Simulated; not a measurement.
# Valence photoemission of 1H-MoTe₂ monolayer stretched by 5 %: which shell makes which peak

1H-MoTe₂ monolayer stretched by 5 %, with a = 3.694 Å in the plane. A PBEsol calculation by the program (a plane-wave cutoff of 420 eV and 12 × 12 × 1 k-points). Each shell's density of states is weighted with its atomic cross section and its angular factor (linearly polarised light, analyser at 0°) and broadened (Gaussian of 0.3 eV, Lorentzian of 0.1 eV growing by 0.05 eV per eV of depth). Atoms further below the surface count less.

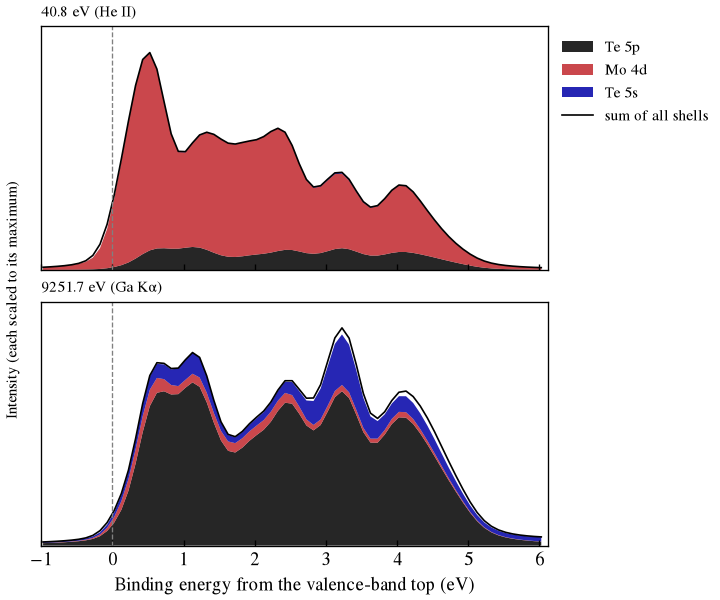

At 40.8 eV the plotted intensity is mostly Mo 4d (84 %) with Te 5p (15 %). At 9251.7 eV the plotted intensity is mostly Te 5p (80 %) with Te 5s (12 %). The share of Te 5p grows the most on going to the higher photon energy. Between 40.8 and 9251.7 eV the cross section per electron falls by a factor of 1.1 × 10⁶ for Mo 4d and of 16000 for Te 5p. Another strong line lies outside the plot: Te 5s at 10.6 eV (with 9251.7 eV photons).

Measured spectra hold satellites and a background too, and their peaks are shifted by self-energy effects. Spin–orbit coupling is left out; with Te it would split and shift some states.

The run (SCF, states at listed k-points and DOS, PBEsol, Te2Mo, 3 atoms, k-mesh 12×12×1, cutoff 420 eV) took 12 s on 4 threads of Arm Neoverse V1, shared host.
